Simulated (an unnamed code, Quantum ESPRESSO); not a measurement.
# GaN (P6_3mc): Raman and infrared activity

Which lines does GaN (P6_3mc) show in Raman and infrared spectra?

Method: DFT LDA, scalar-relativistic, plane waves, PseudoDojo norm-conserving pseudopotentials, in Quantum ESPRESSO 8.0 development, patched.

**Measured values to reproduce.**

For GaN, wurtzite (bulk w-GaN, literature), “Vacancy defect in bulk and at (10overline10) surface of GaN: A combined first-principles theoretical and experimental analysis” (2017, arxiv:1710.05670) quotes earlier work: lattice constant a (a, Expt. column of Table I) 3.189 Å; lattice constant c (c, Expt. column of Table I) 5.186 Å.

“Temperature dependent photon emission spectra of free excitons in phonon field of GaN” (2005, arxiv:cond-mat/0501724) quotes from earlier work for GaN, wurtzite (literature value used as model input): static dielectric constant (low-frequency dielectric constant, quoted measured value) 8.9 [literature value used as a model input; the paper later calls it measured; direction and …].

“Optical phonon modulation in semiconductors by surface acoustic waves” (2016, arxiv:1601.01883) reports for GaN, wurtzite, by Raman backscattering, 473 nm excitation ((0001) GaN substrate, no acoustic wave, 300 K): Raman mode (E2(high)) 570 cm⁻¹.

Most raw output is cut from this account.

The database entry behind the starting cell differs from later determinations by our own check (about 0.3 % short, ideal inner coordinate), so it need not match the best structure at ambient conditions.

**1. The starting structure**

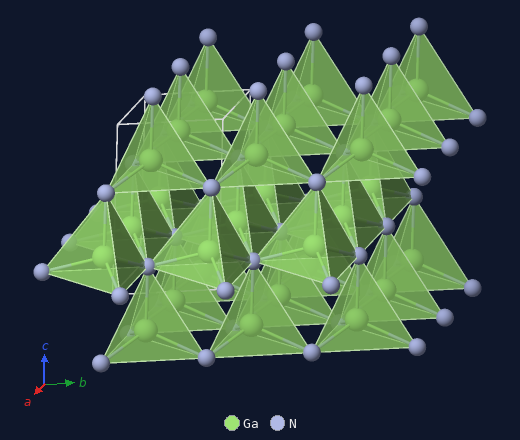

The starting structure, seen slightly off an axis (gallium green, nitrogen light blue). 3×3×1 cells are drawn. Some periodic images of atoms are drawn too.

Structure file:

```
CELL_PARAMETERS angstrom
3.18000 0.00000 0.00000
-1.59000 2.75396 0.00000
0.00000 0.00000 5.16600
ATOMIC_POSITIONS crystal
Ga 0.33333 0.66667 0.00000
Ga 0.66667 0.33333 0.50000
N 0.33333 0.66667 0.37500
N 0.66667 0.33333 0.87500
```

**2. A probe with smearing**

A cheap run with smearing and empty bands tells whether the crystal has a gap, which decides between fixed occupations and smearing later on.

probe.in reads:

```
&CONTROL
  calculation = 'scf'
  prefix      = 'x'
  outdir      = './tmp'
  pseudo_dir  = './pseudo'
  tprnfor     = .true.
  tstress     = .true.
  verbosity   = 'high'
/
&SYSTEM
  ibrav       = 4
  celldm(1)   = 6.00932908
  celldm(3)   = 1.6245283
  nat         = 4
  ntyp        = 2
  ecutwfc     = 84.0
  occupations = 'smearing'
  smearing    = 'gaussian'
  degauss     = 0.01
/
&ELECTRONS
  conv_thr         = 1.0d-07
  mixing_beta      = 0.7
  electron_maxstep = 100
/
ATOMIC_SPECIES
 Ga     69.7230  Ga.upf
 N      14.0070  N.upf
ATOMIC_POSITIONS crystal
 Ga     0.333333330   0.666666670   0.000000000
 Ga     0.666666670   0.333333330   0.500000000
 N      0.333333330   0.666666670   0.375000000
 N      0.666666670   0.333333330   0.875000000
K_POINTS automatic
 6 6 4 0 0 0
```

On the command line:

```sh
$ OMP_NUM_THREADS=1 mpirun -n 16 pw.x -nk 16 -in probe.in > probe.out
```

This step gave:

| Property | Result |
| --- | --- |
| volume per atom | 11.31 Å³ |
| pressure | -4.748 GPa |
| gap on the k-mesh | 2.009 eV |

A gap of 2.0 eV opens on this mesh, so the crystal is taken as an insulator; the start stands at -4.7 GPa.

**3. Relaxing the cell and atoms**

The harmonic expansion starts where the forces on the atoms vanish, and stress shifts the frequencies, so cell and atoms are relaxed with tight thresholds.

relax.in reads:

```
&CONTROL
  calculation   = 'vc-relax'
  prefix        = 'x'
  outdir        = './tmp'
  pseudo_dir    = './pseudo'
  tprnfor       = .true.
  tstress       = .true.
  forc_conv_thr = 2.0d-05
  etot_conv_thr = 1.0d-07
  nstep         = 40
/
&SYSTEM
  ibrav       = 4
  celldm(1)   = 6.00932908
  celldm(3)   = 1.6245283
  nat         = 4
  ntyp        = 2
  ecutwfc     = 84.0
  occupations = 'fixed'
  nbnd        = 20
/
&ELECTRONS
  conv_thr         = 1.0d-11
  mixing_beta      = 0.7
  electron_maxstep = 100
/
&IONS
/
&CELL
  press_conv_thr = 0.2
/
ATOMIC_SPECIES
 Ga     69.7230  Ga.upf
 N      14.0070  N.upf
ATOMIC_POSITIONS crystal
 Ga     0.333333330   0.666666670   0.000000000
 Ga     0.666666670   0.333333330   0.500000000
 N      0.333333330   0.666666670   0.375000000
 N      0.666666670   0.333333330   0.875000000
K_POINTS automatic
 12 12 6 0 0 0
```

On the command line:

```sh
$ OMP_NUM_THREADS=1 mpirun -n 16 pw.x -nk 16 -in relax.in > relax.out
```

Relaxation path:

```
step  energy less that of the first step (eV)  largest force (eV/Å)  pressure (GPa)  volume (Å³)
   1                                   0.0000                0.1254           -4.75        45.24
   2                                  -0.0184                0.0251           -0.08        44.15
   3                                  -0.0184                0.0075            0.01        44.13
   4                                  -0.0184                0.0031            0.01        44.13
   5                                  -0.0184                0.0006            0.00        44.14
   6                                  -0.0184                0.0003            0.00        44.14
   7                                  -0.0183                0.0003           -0.01        44.14
```

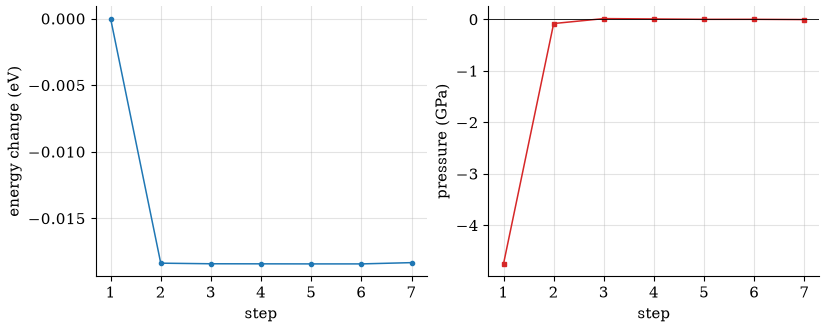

Energy and pressure along the relaxation.

```
conventional cell, symmetrised  before  after  change
                         a (Å)   3.180  3.150  -0.9 %
                         b (Å)   3.180  3.150  -0.9 %
                         c (Å)   5.166  5.136  -0.6 %
              volume (Å³/atom)   11.31  11.03  -2.4 %
```

Final coordinates:

```cif
data_structure
_symmetry_space_group_name_H-M 'P 1'
_symmetry_Int_Tables_number 1
_cell_length_a 3.1502
_cell_length_b 3.1502
_cell_length_c 5.1358
_cell_angle_alpha 90.000
_cell_angle_beta 90.000
_cell_angle_gamma 120.000
_cell_volume 44.14
loop_
_atom_site_label
_atom_site_type_symbol
_atom_site_fract_x
_atom_site_fract_y
_atom_site_fract_z
_atom_site_occupancy
Ga1 Ga 0.33333 0.66667 0.99930 1
Ga2 Ga 0.66667 0.33333 0.49930 1
N3 N 0.33333 0.66667 0.37570 1
N4 N 0.66667 0.33333 0.87570 1
```

The last row of the table of steps is pw.x's closing run on a basis chosen anew for the final cell, so its energy can jump.

This step gave:

| Quantity | Value |
| --- | --- |
| volume per atom | 11.03 Å³ |
| pressure | -0.004667 GPa |
| gap on the k-mesh | 2.182 eV |

The volume changes by -2.4 % from the cell with which this run began.

**4. Self-consistent run for the response**

The response is built on this ground state, so it is converged far tighter than an energy would need. With a gap, occupations are fixed, which also allows the response to an electric field.

scf.in reads:

```
&CONTROL
  calculation = 'scf'
  prefix      = 'x'
  outdir      = './tmp'
  pseudo_dir  = './pseudo'
  tprnfor     = .true.
  tstress     = .true.
/
&SYSTEM
  ibrav       = 4
  celldm(1)   = 5.95292992
  celldm(3)   = 1.63032644
  nat         = 4
  ntyp        = 2
  ecutwfc     = 84.0
  occupations = 'fixed'
  nbnd        = 20
/
&ELECTRONS
  conv_thr         = 1.0d-12
  mixing_beta      = 0.7
  electron_maxstep = 100
/
ATOMIC_SPECIES
 Ga     69.7230  Ga.upf
 N      14.0070  N.upf
ATOMIC_POSITIONS crystal
 Ga     0.333333333   0.666666667  -0.000699532
 Ga     0.666666667   0.333333333   0.499300468
 N      0.333333333   0.666666667   0.375699532
 N      0.666666667   0.333333333   0.875699532
K_POINTS automatic
 12 12 6 0 0 0
```

On the command line:

```sh
$ OMP_NUM_THREADS=1 mpirun -n 16 pw.x -nk 16 -in scf.in > scf.out
```

The cell stands at -0.0047 GPa, close enough for phonons.

**5. Zone-centre response**

At q = 0 one unit cell holds all displacements; symmetry groups them into irreducible representations that are solved one by one. The response to a field gives ε∞ and the Born charges, which polar modes need. Third-order response adds the Raman tensors.

ph.in reads:

```
phonons
&INPUTPH
  prefix = 'x'
  outdir = './tmp'
  fildyn = 'g.dyn'
  tr2_ph = 1.0d-18
  epsil  = .true.
  lraman = .true.
  elop   = .true.
/
0.000000000000 0.000000000000 0.000000000000
```

On the command line:

```sh
$ OMP_NUM_THREADS=1 mpirun -n 16 ph.x -nk 16 -in ph.in > ph.out
```

Numbers from this step:

| Property | Result |
| --- | --- |
| miss of the charge sum rule | 0.002400 e |
| largest acoustic frequency at the zone centre before the sum rule | 1.56 cm⁻¹ |
| highest optical zone-centre mode (no LO-TO term) | 700.2 cm⁻¹ |
| lowest optical zone-centre mode | 140.2 cm⁻¹ |
| mean high-frequency dielectric constant | 5.692 |
| largest Born charge in size (third of the trace) | 2.646 e |

Born charge (rows field, columns displacement), before the sum rule (e), principal values of the symmetric part by kind of site:

```
atom  atoms with these values    low  middle   high   mean
 Ga1                        2   2.60    2.60   2.73   2.65
  N3                        2  -2.74   -2.60  -2.60  -2.65
```

In full for N3:

```
-2.60  0.00  0.00
 0.00 -2.60  0.00
 0.00  0.00 -2.74
```

High-frequency dielectric tensor:

```
5.63 0.00 0.00
0.00 5.63 0.00
0.00 0.00 5.82
```

The acoustic modes at Γ come out as far as 1.6 cm⁻¹ from zero, where they should vanish, a small numerical error; the Born charges miss their sum rule by 0.0024 e, which is good.

**6. Modes with the sum rule**

A rigid shift of the crystal must cost nothing, but grids and finite bases break this; the acoustic sum rule is imposed before the matrix is diagonalised again. With Born charges the intensities follow, and the static dielectric tensor.

dynmat.in reads:

```
&INPUT
  fildyn = 'g.dyn'
  asr    = 'crystal'
  fileig = 'dynmat.eig'
  lperm  = .true.
/
```

On the command line:

```sh
$ dynmat.x -in dynmat.in > dynmat.out
```

This step gave:

```
mean static dielectric constant : 10.06
```

Unit eigenvectors of the mass-weighted matrix after the sum rule; no LO-TO term. Modes at Γ, with each element's share of the kinetic energy:

```
mode  frequency (cm⁻¹)  symmetry  Ga %  N %
   1               0.0  acoustic    83   17
   2               0.0  acoustic    83   17
   3               0.0  acoustic    83   17
   4             140.2        E2    88   12
   5             140.2        E2    88   12
   6             336.3        B1   100    0
   7             539.6        A1    17   83
   8             561.5        E1    17   83
   9             561.5        E1    17   83
  10             570.2        E2    12   88
  11             570.2        E2    12   88
  12             700.2        B1     0  100
```

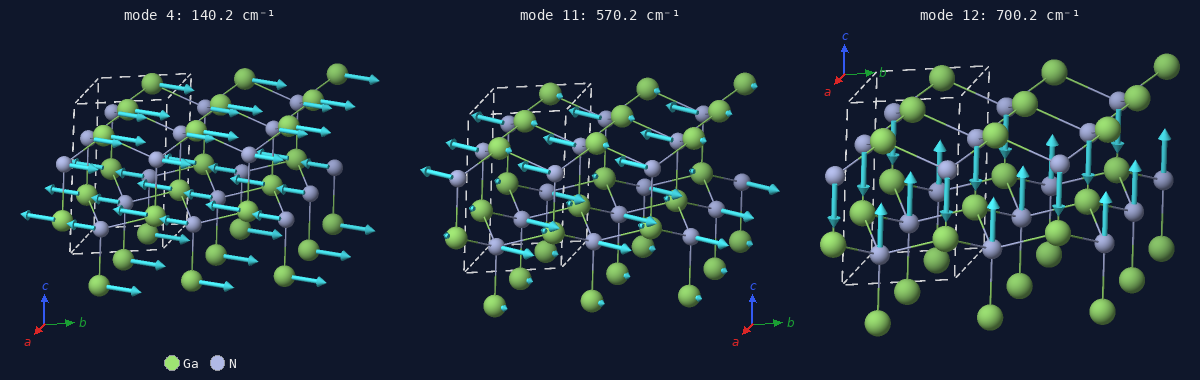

Displacement patterns of modes 4, 11 and 12 at Γ; arrows are exaggerated. 3×3×1 cells are drawn. Some periodic images of atoms are drawn too.

Degenerate modes summed, no LO-TO term. Lines of the infrared spectrum (strongest = 100):

```
position (cm⁻¹)  lines merged  label  IR intensity, relative
            140             2     E2                     0.0
            336             1     B1                     0.0
            540             1     A1                      55
            562             2     E1                     100
            570             2     E2                     0.0
            700             1     B1                     0.0
```

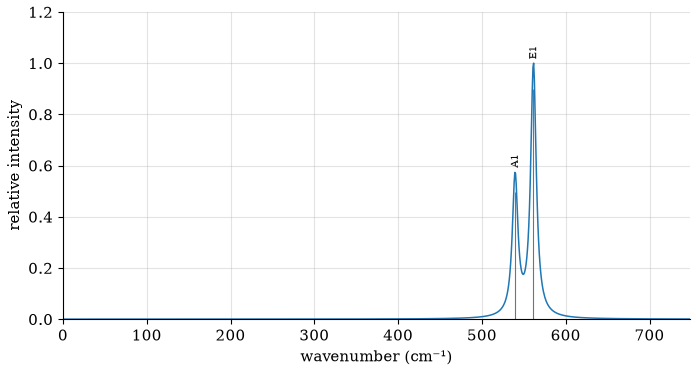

The infrared spectrum, broadened with Lorentzians of width 8 cm⁻¹; bars mark the lines.

Degenerate modes summed. Raman lines, with heights relative to the strongest:

```
position (cm⁻¹)  lines merged  label  Raman activity, relative
            140             2     E2                       1.3
            336             1     B1                       0.0
            540             1     A1                        71
            562             2     E1                        23
            570             2     E2                       100
            700             1     B1                       0.0
```

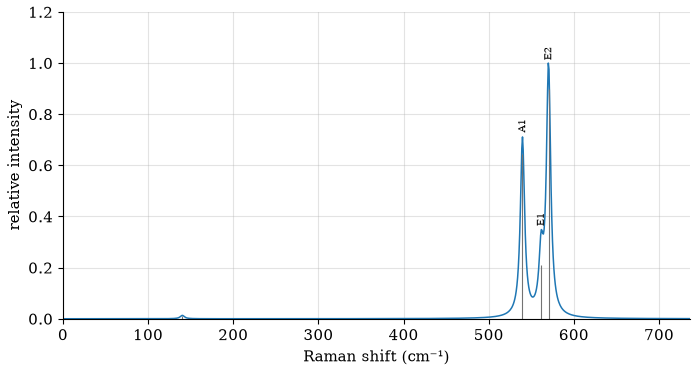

The Raman spectrum, broadened with Lorentzians of width 6 cm⁻¹; bars mark the lines.

Static dielectric tensor (ions relaxed, fixed cell):

```
 9.73  0.00  0.00
 0.00  9.73  0.00
 0.00  0.00 10.73
```

The rule moves no optical mode by more than 0.1 cm⁻¹.

**7. Sum rules set otherwise (asr simple)**

The rule can be imposed in more than one way; the choices should agree where the raw error is small.

dynmat.in reads:

```
&INPUT
  fildyn = 'g.dyn'
  asr    = 'simple'
  fileig = 'dynmat.eig'
  lperm  = .true.
/
```

On the command line:

```sh
$ dynmat.x -in dynmat.in > dynmat.out
```

Zone-centre frequencies as printed; negative means imaginary. Modes:

```
mode  frequency (cm⁻¹)
   1                 0
   2                 0
   3                 0
   4             140.2
   5             140.2
   6             336.3
   7             539.6
   8             561.5
   9             561.5
  10             570.2
  11             570.2
  12             700.2
```

Against the first rule no mode moves by more than 0.1 cm⁻¹.

**8. Sum rules set otherwise: a sum rule for molecules or wires on a crystal**

This rule also removes rotations, which suits molecules and not a crystal; it is tried to see the harm.

dynmat.in reads:

```
&INPUT
  fildyn = 'g.dyn'
  asr    = 'zero-dim'
  fileig = 'dynmat.eig'
  lperm  = .true.
/
```

On the command line:

```sh
$ dynmat.x -in dynmat.in > dynmat.out
```

The program raised no error, yet the settings are not those of a careful run.

The fault: a sum rule for molecules or wires on a crystal; 3 optical modes are projected out to zero frequency, as if they were rotations, and the static dielectric tensor is spoilt.

For a crystal the rule has to be 'simple' or 'crystal'.

Zone-centre frequencies as printed; negative means imaginary. Modes:

```
mode  frequency (cm⁻¹)
   1                 0
   2                 0
   3                 0
   4                 0
   5                 0
   6                 0
   7             162.1
   8             194.3
   9             382.3
  10             539.6
  11             564.9
  12             688.6
```

**9. Modes along a direction of q (1 0 0)**

A longitudinal polar mode sets up a macroscopic field that stiffens it; the term hangs on the direction from which q goes to zero.

dynmat.in reads:

```
&INPUT
  fildyn = 'g.dyn'
  asr    = 'crystal'
  fileig = 'dynmat.eig'
  q(1)   = 1.0
  q(2)   = 0.0
  q(3)   = 0.0
/
```

On the command line:

```sh
$ dynmat.x -in dynmat.in > dynmat.out
```

Read from the output:

```
highest mode moved by the LO-TO term : 738.2 cm⁻¹
```

Zone-centre frequencies as printed; negative means imaginary. Modes:

```
mode  frequency (cm⁻¹)
   1                 0
   2                 0
   3                 0
   4             140.2
   5             140.2
   6             336.3
   7             539.6
   8             561.5
   9             570.2
  10             570.2
  11             700.2
  12             738.2
```

The field moves one mode, from 562 to 738 cm⁻¹; the others stay.

**10. The LO-TO splitting (0 0 1)**

dynmat.in reads:

```
&INPUT
  fildyn = 'g.dyn'
  asr    = 'crystal'
  fileig = 'dynmat.eig'
  q(1)   = 0.0
  q(2)   = 0.0
  q(3)   = 1.0
/
```

On the command line:

```sh
$ dynmat.x -in dynmat.in > dynmat.out
```

Read from the output:

* highest mode moved by the LO-TO term: 732.9 cm⁻¹

Zone-centre frequencies as printed; negative means imaginary. Modes:

```
mode  frequency (cm⁻¹)
   1                 0
   2                 0
   3                 0
   4             140.2
   5             140.2
   6             336.3
   7             561.5
   8             561.5
   9             570.2
  10             570.2
  11             700.2
  12             732.9
```

The field moves one mode, from 540 to 733 cm⁻¹; the others stay.

**11. The LO-TO splitting (1 1 1)**

dynmat.in reads:

```
&INPUT
  fildyn = 'g.dyn'
  asr    = 'crystal'
  fileig = 'dynmat.eig'
  q(1)   = 1.0
  q(2)   = 1.0
  q(3)   = 1.0
/
```

On the command line:

```sh
$ dynmat.x -in dynmat.in > dynmat.out
```

Read from the output:

- highest mode moved by the LO-TO term: 736.5 cm⁻¹

Zone-centre frequencies as printed; negative means imaginary. Modes:

```
mode  frequency (cm⁻¹)
   1                 0
   2                 0
   3                 0
   4             140.2
   5             140.2
   6             336.3
   7               547
   8             561.5
   9             570.2
  10             570.2
  11             700.2
  12             736.5
```

The field moves 2 modes; the highest of them now lies at 736 cm⁻¹, where the highest that moved away lay at 562.

**12. Cross-check with the unnamed code**

A second program on the same cell, potentials, cutoff and meshes tests the implementation of the phonon response, not its convergence. Its field response is summed in its own way. Its k mesh is centred on Γ.

This step: DFT LDA, scalar-relativistic, plane waves, PseudoDojo norm-conserving pseudopotentials (unnamed code).

input.yaml reads:

```yaml
crystal:
  lattice:
    - [3.1501548526, 0.0, 0.0]
    - [-1.5750774255, 2.7281141287, 0.0]
    - [0.0, 0.0, 5.1357807593]
  atoms:
    - { symbol: Ga, position: [0.3333333333, 0.6666666667, -0.0006995315] }
    - { symbol: Ga, position: [0.6666666667, 0.3333333333, 0.4993004685] }
    - { symbol: "N", position: [0.3333333333, 0.6666666667, 0.3756995315] }
    - { symbol: "N", position: [0.6666666667, 0.3333333333, 0.8756995315] }
kpoints:
  mp_grid: { grid: [12, 12, 6] }
hamiltonian:
  xc: lda
  pseudopotentials: { kind: nc, accuracy: standard }
scf:
  occupations: { method: fixed }
output:
  eigenvalues: true
basis:
  ecutwfc: 1142.878
phonons:
  method: dfpt
  dielectric: true
  rigid_motions: translations
  raman: true
```

On the command line:

```sh
$ dft run input.yaml --threads 16 --pin off --max-ram 32768MiB --backend cpu --events-out ev --progress --plain --runs-dir out
```

It took 2.4 min on 16 threads; peak memory 4.5 GiB.

Read from the output:

* sum-rule residual before enforcement: 2.65e-4 eV/Å²
* miss of the charge sum rule: 0.01639 e
* estimated error of the dielectric tensor: 0.02132
* estimated error of the Born charges: 0.01992 e
* highest optical zone-centre mode (no LO-TO term): 700.1 cm⁻¹
* mean high-frequency dielectric constant: 5.688
* highest mode moved by the LO-TO term: 738.4 cm⁻¹

(Continued in part 2 of 2.)

[Host names and launcher messages were left out of these logs when they were recorded.]

[Logs are printed without paths, hosts, clocks, repeated set-up lines and the standing remarks that a program may print on its own settings, such as how far it seeks lower states.]

[Hosts, paths, dates, database ids (printed as entryN), source tags and the programs' standing remarks are cut or masked in the printed files.]
